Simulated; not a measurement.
# Si3N4 (I-43d): a band-gap study from PBE to G0W0 at the band limit

Wanted: the gap of Si3N4 (I-43d) by functionals, hybrids and G0W0, carried to the basis limit, with what remains uncertain.

Main program and level: unnamed code; density functionals, hybrids, G0W0, plane waves, PAW.

## Step 1: The starting structure

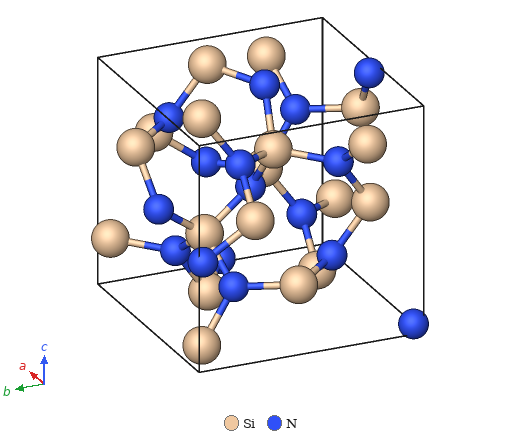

The starting structure, seen from a free direction (silicon light orange, nitrogen blue). This picture shows the conventional cell, with its axes. Bonds to atoms that aren't drawn are left out. Some periodic images of atoms are drawn too.

As a file:

```cif
data_structure
_symmetry_space_group_name_H-M 'I-43d'
_symmetry_Int_Tables_number 220
_cell_length_a 6.4747
_cell_length_b 6.4747
_cell_length_c 6.4747
_cell_angle_alpha 90.000
_cell_angle_beta 90.000
_cell_angle_gamma 90.000
_cell_volume 271.43
loop_
_atom_site_label
_atom_site_type_symbol
_atom_site_symmetry_multiplicity
_atom_site_Wyckoff_symbol
_atom_site_fract_x
_atom_site_fract_y
_atom_site_fract_z
_atom_site_occupancy
Si1 Si 12 b 0.37500 0.50000 0.75000 1
N1 N 16 c 0.28140 0.28140 0.28140 1
```

The cell and positions come from the Crystallography Open Database and are kept as given unless a step says otherwise. This is not the form that Si3N4 usually takes at ambient conditions. The default PAW set here is soft_2. Its files were made with PBE.

## Step 2: PBE bands

The cheap functional maps the bands first; the places of the edges decide which points the dearer methods must see.

This step: DFT, PBE, plane waves, PAW.

File input.yaml:

```yaml
crystal:
  lattice:
    - [-3.23735, 3.23735, 3.23735]
    - [3.23735, -3.23735, 3.23735]
    - [3.23735, 3.23735, -3.23735]
  atoms:
    - { symbol: Si, position: [0.25, 0.125, 0.875] }
    - { symbol: Si, position: [0.875, 0.25, 0.125] }
    - { symbol: Si, position: [0.75, 0.375, 0.625] }
    - { symbol: Si, position: [0.625, 0.75, 0.375] }
    - { symbol: Si, position: [0.125, 0.875, 0.25] }
    - { symbol: Si, position: [0.375, 0.625, 0.75] }
    - { symbol: "N", position: [0.5628, 0.5628, 0.5628] }
    - { symbol: "N", position: [0.4372, 0.5, 0.0] }
    - { symbol: "N", position: [0.5, 0.0, 0.9372] }
    - { symbol: "N", position: [0.0, 0.4372, 0.5] }
    - { symbol: "N", position: [0.9372, 0.5, 0.0] }
    - { symbol: "N", position: [0.0628, 0.0628, 0.0628] }
    - { symbol: "N", position: [0.0, 0.9372, 0.5] }
    - { symbol: "N", position: [0.5, 0.0, 0.4372] }
kpoints:
  mp_grid: { grid: [6, 6, 6] }
  band_path:
    path:
      - [[0.0, 0.0, 0.0], [0.5, -0.5, 0.5], [-6.440960319921e-18, 6.440960319921e-18, 0.5], [0.0, 0.0, 0.0], [0.25, 0.25, 0.25], [0.5, -0.5, 0.5]]
      - [[0.25, 0.25, 0.25], [-6.440960319921e-18, 6.440960319921e-18, 0.5]]
    npoints: 10
hamiltonian:
  xc: pbe
scf:
  occupations: { method: fermi_dirac, width: 0.02 }
  n_extra_bands: 8
output:
  forces: true
  stress: true
  eigenvalues: true
  write_density: true
  write_potential: true
  elf: true
  volumetric_format: npy
```

Launch:

```
dft run input.yaml --threads 3 --pin off --max-ram 64512MiB --backend cuda --events-out ev --progress --plain --runs-dir out --devices 1 --max-vram 24GiB  # rebuilt from the run's record
```

Numbers of over 12 decimals in the logs are rounded to 6 here.

What it wrote:

```text
scf.n_extra_bands = 8 over 32 filled bands (N_el = 64.0): the run solves 40 bands
GPUs: using 1 of 1 available (devices: 1).
Engine: dft, x86_64-unknown-linux-gnu
Pseudopotentials: kind: paw
Pseudopotential: Si, paw, valence charge 4, recommended cutoff 420 eV (normal), Si.paw
Pseudopotential: N, paw, valence charge 5, recommended cutoff 420 eV (normal), N.paw
Functional definition: PBE
  parameter kappa = 0.804
  parameter beta = 0.066725
  exchange = pbe_x(kappa = kappa, mu = beta*pi^2/3)
  correlation = pbe_c(beta = beta)
device memory: the entry about to start is reckoned to put 3.1 GiB on a device that reports 67.2 GiB free (of which the cap on the GPU budget leaves the run 24.0 GiB)
GPU FFT provider: cuFFT
GPU libraries: cuBLAS 13.8.1, cuFFT 12.4.0, cuSOLVER 12.3.2
Crystal: 14 atoms, lattice volume = 135.715 Å³
Basis set: ecut = 420 eV, 2659 PW (Γ), exchange–correlation on 80×80×80 points (8 copies of the dense FFT grid, shifted against one another)
Bands: 40, of which v1, the nominal top of the filled ones, is band 32 counted from 1 (31 counted from 0)
Symmetry: 24 space group operations
Space group: I-43d (ITA 220), of the structure as read, at distance tolerance 5.1e-5 Å
k-points: 16 of 216 (time reversal used)
Non-local potential: Si, projectors of the file, l = 0: 2, l = 1: 2, l = 2: 2
Non-local potential: N, projectors of the file, l = 0: 2, l = 1: 2, l = 2: 1
PAW form: soft (Blöchl's): semilocal exchange-correlation on the pseudo side does not see the compensation charge
PAW one-centre angular grid: Si, 110 points (default); XC on 64 Gauss nodes
PAW one-centre angular grid: N, 110 points (default); XC on 64 Gauss nodes
Initial density: superposition of atomic densities (neutral atoms: chi_scale 0, normalization atom), corrected by the library's trained network
Initial wavefunctions: pseudopotential atomic-orbital guess
GPU buffer pool allocated for 64000 grid points (all kernels)
GPU transforms: local potential and band sums: pruned to the plane-wave sphere, on 40×40×40
Functional: x = pbe(κ = 0.804, μ = 0.219515), c = pbe(β = 0.066725)
SCF iter   1: F=—  HF=-6900.411386 eV  |F-HF|=—  |Δ(HF+E_count)|=         —  Δρ=2.40e-3  dr2=3.74e-3  ethr=1.77e-3  ⟨swp⟩=8.0  Hψ=3245  notcnv=0  defer=1
preconditioner: auto → Resta (q_TF=auto, 2.407 Å⁻¹)  ε∞=4.8  [insulator: Δε(μ)=4.054 eV  Ē_g=13.125 eV  σ=0.020 eV  W_gap=1.00  n_scr=42 (ndim 8)  ℏωp=25.5 eV  f_vac=0.000  D(μ)=0.00/eV (n_scr^D=0)  ε∞_Penn≈4.8]
SCF iter   2: F=—  HF=-6900.413287 eV  |F-HF|=—  |Δ(HF+E_count)|=   1.90e-3  Δρ=1.34e-3  dr2=9.48e-4  ethr=5.84e-6  ⟨swp⟩=2.4  Hψ=1268  notcnv=0  defer=33
SCF iter   3: F=—  HF=-6900.413745 eV  |F-HF|=—  |Δ(HF+E_count)|=   4.58e-4  Δρ=2.19e-4  dr2=3.43e-5  ethr=1.48e-6  ⟨swp⟩=2.9  Hψ=1163  notcnv=0  defer=33
SCF iter   4: F=—  HF=-6900.413675 eV  |F-HF|=—  |Δ(HF+E_count)|=   6.95e-5  Δρ=5.56e-5  dr2=1.62e-6  ethr=5.36e-8  ⟨swp⟩=2.0  Hψ=1081  notcnv=0  defer=33
SCF iter   5: F=—  HF=-6900.413676 eV  |F-HF|=—  |Δ(HF+E_count)|=   9.75e-7  Δρ=1.36e-5  dr2=1.59e-7  ethr=2.53e-9  ⟨swp⟩=2.2  Hψ=1106  notcnv=0  defer=33
SCF iter   6: F=-6900.413676 eV  HF=-6900.413676 eV  |F-HF|=5.09e-9  |Δ(HF+E_count)|=   2.64e-8  Δρ=2.48e-6  dr2=5.05e-9  ethr=1.56e-10  ⟨swp⟩=15.2  Hψ=4943  notcnv=0
SCF 1 converged in 6 iterations: F = -6900.413676 eV  dr2 = 5.05e-9
[...]
device memory: the entry about to start is reckoned to put 4.1 GiB on a device that reports 67.2 GiB free (of which the cap on the GPU budget leaves the run 24.0 GiB)
NSCF: frozen V_eff on 62 k-points, pencils in batches of 32, up to order 176
SCF converged after 6 iterations
Free energy (F): -6900.413676 eV
Harris-Foulkes:  -6900.413676 eV  (|F-HF|=5.09e-9)
Internal energy: -6900.413676 eV  (E = F + TS)
E sigma→0 (E₀):  -6900.413676 eV
Fermi energy:    11.389676 eV
--- Per-component energies (eV) ---
  E_band       = 139.055005
  E_kinetic    = 1349.068181
  E_local      = -1753.228709  (includes V_loc(G=0)·N_el)
  E_nonlocal   = 508.329642
  E_hartree    = 559.909926
  E_xc         = -826.438210
  E_vxc        = -911.597946  (∫ρ·V_xc dr)
  E_paw        = -4099.752769  (= ΣΔE_a)
  E_vpaw       = -173.336751  (= ΣTr[D̂ρ^β])
  E_aug_tail   = 0.000836  (compensation charges beyond the density's cutoff)
  E_ewald      = -2638.302572
  E_smearing   = -0.000000  (= −TS)
  E_closure    = 0.000000  (closes the sum)
  Σ components = -6900.413676   (vs F -6900.413676, Δ=0.00e0)
--- Forces (eV/Å), atoms counted from 1 ---
  atom   1  Si    -0.00000000     0.00000000    -0.00000000
  atom   2  Si     0.00000000     0.00000000     0.00000000
  atom   3  Si    -0.00000000    -0.00000000     0.00000000
  atom   4  Si     0.00000000     0.00000000     0.00000000
  atom   5  Si    -0.00000000    -0.00000000    -0.00000000
  atom   6  Si     0.00000000    -0.00000000    -0.00000000
  atom   7  N     -0.01202762    -0.01202762    -0.01202762
  atom   8  N     -0.01202762     0.01202762     0.01202762
  atom   9  N      0.01202762     0.01202762    -0.01202762
  atom  10  N      0.01202762    -0.01202762     0.01202762
  atom  11  N     -0.01202762     0.01202762     0.01202762
  atom  12  N     -0.01202762    -0.01202762    -0.01202762
  atom  13  N      0.01202762    -0.01202762     0.01202762
  atom  14  N      0.01202762     0.01202762    -0.01202762
  max |Σ_I F_I| component: 8.15e-17 eV/Å
--- Stress (GPa, compression-positive) ---
        1.940570       0.000000       0.000000
       -0.000000       1.940570       0.000000
        0.000000       0.000000       1.940570
  P = ⅓ Tr σ = 1.9406 GPa (19.406 kbar)
--- Band table (eV; the first three rows and the last of 16) ---
  k-point 0: bands = [... 28 lower, 9.1737, 9.1737, 9.1737, 9.2698, 13.9743, 13.9743, 14.0009, 14.0036, ... 4 higher]
  k-point 1: bands = [... 28 lower, 8.8100, 9.0077, 9.2070, 9.2242, 13.4802, 13.6531, 14.2164, 14.4589, ... 4 higher]
  k-point 2: bands = [... 28 lower, 8.0058, 8.5347, 9.2795, 9.2839, 13.8120, 13.8949, 14.7373, 15.1997, ... 4 higher]
  k-point 15: bands = [... 28 lower, 7.4286, 7.4286, 8.1362, 8.1362, 14.7481, 14.7481, 14.7481, 14.7481, ... 4 higher]
```

Elapsed: 5.7 s, on 1 × NVIDIA H100 80GB HBM3 (shared by 3 runs) with 3 threads of AMD EPYC 7R13 (Zen 3), shared host; peak memory 1 GiB; 11 s of CPU time.

This step gave:

| Quantity | Value |
| --- | --- |
| pressure | 1.941 GPa |
| filled bands | 32 |
| gap | 4.062 eV |
| valence top at | k = (0.000, 0.333, 0.333) |
| conduction bottom at | k = (0.150, -0.150, 0.150) |
| least direct gap | 4.243 eV |

The gap is indirect, with the least direct gap 0.18 eV higher.

The electronic bands at the labelled points (eV, zero at the top of the highest nominally filled band):

```csv
point,band 29,band 30,band 31,band 32,band 33,band 34,band 35,band 36
Γ,-0.16,-0.16,-0.16,-0.07,4.64,4.64,4.67,4.67
H,-1.91,-1.91,-1.20,-1.20,5.41,5.41,5.41,5.41
N,-1.27,-1.27,-0.02,-0.02,4.98,4.98,5.93,5.93
Γ,-0.16,-0.16,-0.16,-0.07,4.64,4.64,4.67,4.67
P,-0.55,-0.55,-0.55,-0.55,5.78,5.78,6.59,6.59
H,-1.91,-1.91,-1.20,-1.20,5.41,5.41,5.41,5.41
jump to P,-0.55,-0.55,-0.55,-0.55,5.78,5.78,6.59,6.59
N,-1.27,-1.27,-0.02,-0.02,4.98,4.98,5.93,5.93
```

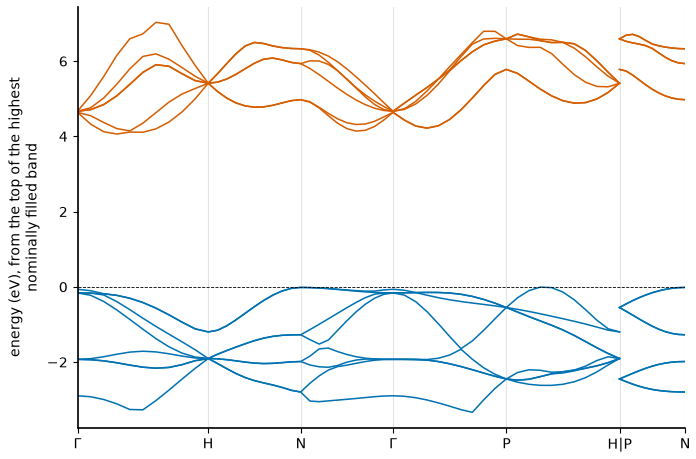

Electronic bands along the path; lines of filled and empty bands in two colours.

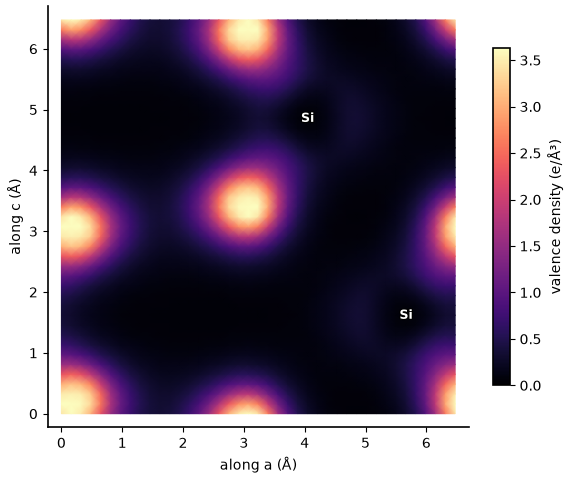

Valence density in the ac plane of the conventional cell at fractional y = 0.000, with atoms of Si within 0.2 Å of it. It is the smooth field of the valence electrons, not physical close to the nuclei.

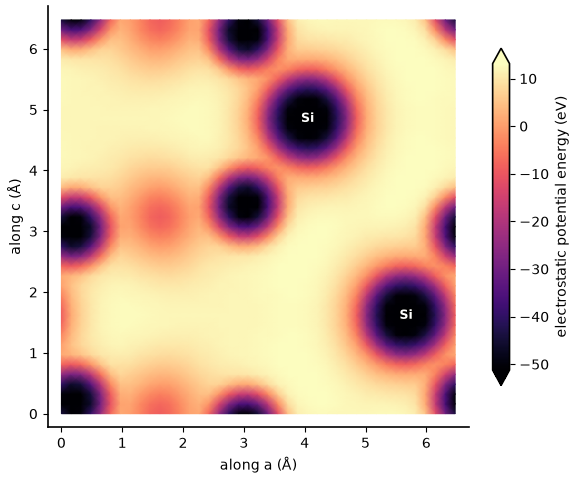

Electrostatic potential energy in the ac plane of the conventional cell at fractional y = 0.000, with atoms of Si within 0.2 Å of it. With pseudopotentials it is smooth inside the atoms' cores, unlike the true potential.

## Step 3: LDA

Another semilocal functional, at almost no cost, to see the spread among them.

This step: DFT, LDA, plane waves, PAW.

input.yaml: that of step 2 with these lines changed.

```diff
@@ -24,9 +24,14 @@
     path:
-      - [[0.0, 0.0, 0.0], [0.5, -0.5, 0.5], [-6.440960319921e-18, 6.440960319921e-18, 0.5], [0.0, 0.0, 0.0], [0.25, 0.25, 0.25], [0.5, -0.5, 0.5]]
-      - [[0.25, 0.25, 0.25], [-6.440960319921e-18, 6.440960319921e-18, 0.5]]
-    npoints: 10
+      - [0.0, 0.0, 0.0]
+      - [0.5, -0.5, 0.5]
+      - [0.0, 0.0, 0.5]
+      - [0.25, 0.25, 0.25]
+      - [0.0, 0.3333333333, 0.3333333333]
+      - [0.15, -0.15, 0.15]
+      - [0.0, 0.0, 0.2]
+    npoints: 1
 hamiltonian:
-  xc: pbe
+  xc: lda
 scf:
-  occupations: { method: fermi_dirac, width: 0.02 }
+  occupations: { method: fixed }
   n_extra_bands: 8
@@ -36,5 +41 @@
   eigenvalues: true
-  write_density: true
-  write_potential: true
-  elf: true
-  volumetric_format: npy
```

What it wrote:

```text
[...]
GPUs: using 1 of 1 available (devices: 1).
[...]
GPU FFT provider: cuFFT
GPU libraries: cuBLAS 13.8.1, cuFFT 12.4.0, cuSOLVER 12.3.2
Crystal: 14 atoms, lattice volume = 135.715 Å³
Basis set: ecut = 420 eV, 2659 PW (Γ)
Bands: 40, of which v1, the nominal top of the filled ones, is band 32 counted from 1 (31 counted from 0)
Symmetry: 24 space group operations
[...]
k-point 0: bands = [... 28 lower, 8.8931, 8.8931, 8.8931, 8.9929, 13.5130, 13.5130, 13.6165, 13.6165, ... 4 higher]
  k-point 1: bands = [... 28 lower, 8.5280, 8.7224, 8.9267, 8.9453, 13.0543, 13.2103, 13.8247, 14.0987, ... 4 higher]
  k-point 2: bands = [... 28 lower, 7.7138, 8.2381, 9.0006, 9.0061, 13.3794, 13.4449, 14.3459, 14.8257, ... 4 higher]
  k-point 15: bands = [... 28 lower, 7.1239, 7.1239, 7.8368, 7.8368, 14.2965, 14.2965, 14.2965, 14.2965, ... 4 higher]
[key lines of the parts left out:]
SCF converged after 6 iterations
Free energy (F): -6659.505063 eV
Fermi energy:    9.058497 eV
P = ⅓ Tr σ = -7.6540 GPa (-76.540 kbar)
```

It took 3.3 s on 1 × NVIDIA H100 80GB HBM3 (shared by 3 runs) with 3 threads; peak memory 0.99 GiB; 5.3 s of CPU time.

Numbers from this step:

- pressure: -7.654 GPa
- gap: 3.918 eV
- valence top at: k = (0.000, 0.333, 0.333)
- conduction bottom at: k = (0.150, -0.150, 0.150)
- least direct gap: 4.095 eV

The gap stands −0.14 eV against PBE.

## Step 4: r2SCAN

The meta-GGA depends on the orbitals through the kinetic-energy density, which usually opens the gap somewhat.

This step: DFT, r2SCAN, plane waves, PAW.

input.yaml: that of step 3 with these lines changed.

```diff
@@ -33,3 +33,3 @@
 hamiltonian:
-  xc: lda
+  xc: r2scan
 scf:
@@ -41 +41,5 @@
   eigenvalues: true
+  write_density: true
+  write_potential: true
+  elf: true
+  volumetric_format: npy
```

What it wrote:

```text
[...]
GPUs: using 1 of 1 available (devices: 1).
[...]
GPU FFT provider: cuFFT
GPU libraries: cuBLAS 13.8.1, cuFFT 12.4.0, cuSOLVER 12.3.2
Crystal: 14 atoms, lattice volume = 135.715 Å³
Basis set: ecut = 500 eV, 3463 PW (Γ), exchange–correlation on 180×180×180 points (64 copies of the dense FFT grid, shifted against one another)
[...]
k-point 0: bands = [... 28 lower, 8.9371, 8.9371, 8.9371, 9.0181, 14.3513, 14.3513, 14.3912, 14.3912, ... 4 higher]
  k-point 1: bands = [... 28 lower, 8.5699, 8.7636, 8.9707, 8.9826, 13.8525, 14.0249, 14.6157, 14.8650, ... 4 higher]
  k-point 2: bands = [... 28 lower, 7.7488, 8.2901, 9.0425, 9.0432, 14.1922, 14.2707, 15.1611, 15.6357, ... 4 higher]
  k-point 15: bands = [... 28 lower, 7.1529, 7.1529, 7.8675, 7.8675, 15.1557, 15.1557, 15.1557, 15.1557, ... 4 higher]
[key lines of the parts left out:]
SCF converged after 7 iterations
Free energy (F): -6929.433059 eV
Fermi energy:    9.096044 eV
P = ⅓ Tr σ = -4.0535 GPa (-40.535 kbar)
```

Elapsed: 5.1 s, on 1 × NVIDIA H100 80GB HBM3 (shared by 3 runs) with 3 threads; peak memory 1.3 GiB; 7.8 s of CPU time.

Numbers from this step:

- pressure: -4.053 GPa
- gap: 4.674 eV
- valence top at: k = (0.000, 0.333, 0.333)
- conduction bottom at: k = (0.150, -0.150, 0.150)
- least direct gap: 4.857 eV

The gap stands +0.61 eV against PBE.

## Step 5: HSE06

HSE06 mixes in a quarter of exact exchange at short range. Exchange couples all pairs of k points, which makes a full band path dear, so levels are read on the mesh and at chosen points.

This step: DFT, HSE06, plane waves, PAW.

input.yaml: that of step 4 with these lines changed.

```diff
@@ -21,3 +21,3 @@
 kpoints:
-  mp_grid: { grid: [6, 6, 6] }
+  mp_grid: { grid: [4, 4, 4] }
   band_path:
@@ -33,3 +33,3 @@
 hamiltonian:
-  xc: r2scan
+  xc: hse06
 scf:
@@ -41,5 +41 @@
   eigenvalues: true
-  write_density: true
-  write_potential: true
-  elf: true
-  volumetric_format: npy
```

What it wrote:

```text
[...]
--- Band table (eV; the first three rows and the last of 8) ---
  k-point 0: bands = [... 28 lower, 8.2378, 8.2378, 8.2378, 8.3046, 14.4424, 14.4424, 14.5379, 14.5379, ... 4 higher]
  k-point 1: bands = [... 28 lower, 7.4443, 7.8097, 8.3066, 8.3073, 14.0172, 14.1596, 15.0166, 15.4338, ... 4 higher]
  k-point 2: bands = [... 28 lower, 7.0572, 7.0572, 8.3795, 8.3795, 14.8047, 14.8047, 15.9062, 15.9062, ... 4 higher]
  k-point 7: bands = [... 28 lower, 6.3631, 6.3631, 7.0927, 7.0927, 15.2719, 15.2719, 15.2719, 15.2719, ... 4 higher]
[key lines of the parts left out:]
Free energy (F): -6903.641481 eV
Fermi energy:    8.379455 eV
P = ⅓ Tr σ = -5.1208 GPa (-51.208 kbar)
```

The job ended after 29 s (1 × NVIDIA H100 80GB HBM3 (shared by 3 runs) with 3 threads; peak memory 2.1 GiB).

This step gave:

```yaml
gap: 5.475 eV
valence_top_at: k = (0.000, 0.333, 0.333)
conduction_bottom_at: k = (0.150, -0.150, 0.150)
least_direct_gap: 5.660 eV
```

The gap stands +1.41 eV against PBE.

## Step 6: PBE0

PBE0 keeps its quarter of exact exchange at all distances, which suits crystals with ε∞ near 4 best.

This step: DFT, PBE0, plane waves, PAW.

input.yaml: that of step 5 with these lines changed.

```diff
@@ -33,3 +33,3 @@
 hamiltonian:
-  xc: hse06
+  xc: pbe0
 scf:
@@ -41 +41,5 @@
   eigenvalues: true
+  write_density: true
+  write_potential: true
+  elf: true
+  volumetric_format: npy
```

What it wrote:

```text
[...]
GPUs: using 1 of 1 available (devices: 1).
[...]
GPU FFT provider: cuFFT
GPU libraries: cuBLAS 13.8.1, cuFFT 12.4.0, cuSOLVER 12.3.2
Crystal: 14 atoms, lattice volume = 135.715 Å³
Basis set: ecut = 420 eV, 2659 PW (Γ), exchange–correlation on 80×80×80 points (8 copies of the dense FFT grid, shifted against one another)
[...]
--- Band table (eV; the first three rows and the last of 8) ---
  k-point 0: bands = [... 28 lower, 7.8428, 7.8428, 7.8428, 7.9125, 14.8122, 14.8122, 14.9081, 14.9081, ... 4 higher]
  k-point 1: bands = [... 28 lower, 7.0432, 7.4129, 7.9116, 7.9126, 14.3831, 14.5262, 15.3881, 15.8102, ... 4 higher]
  k-point 2: bands = [... 28 lower, 6.6589, 6.6589, 7.9846, 7.9846, 15.1770, 15.1770, 16.2811, 16.2811, ... 4 higher]
  k-point 7: bands = [... 28 lower, 5.9586, 5.9586, 6.6934, 6.6934, 15.6422, 15.6422, 15.6422, 15.6422, ... 4 higher]
[key lines of the parts left out:]
Free energy (F): -6905.262860 eV
Fermi energy:    7.984649 eV
P = ⅓ Tr σ = -5.2515 GPa (-52.515 kbar)
```

It took 33 s on 1 × NVIDIA H100 80GB HBM3 (shared by 3 runs) with 3 threads; peak memory 2.1 GiB.

Numbers from this step:

```
gap                  : 6.233 eV
valence top at       : k = (0.000, 0.333, 0.333)
conduction bottom at : k = (0.150, -0.150, 0.150)
least direct gap     : 6.420 eV
```

The gap stands +2.17 eV against PBE.

(Continued in part 2 of 3.)

[Paths, hosts, dates, memory and timing lines, banners, echoed tables and standing remarks are left out of the program output.]

[Logs are printed without paths, hosts, clocks, repeated set-up lines and the standing remarks that a program may print on its own settings, such as how far it seeks lower states.]

[Runs of the session that timed out or met a known fault of the program may be left out.]

[Cells called generated may have been cut or substituted from an entry of the Crystallography Open Database or the Materials Project.]

[Hosts, paths, dates, database ids (printed as entryN), source tags and the programs' standing remarks are cut or masked in the printed files.]
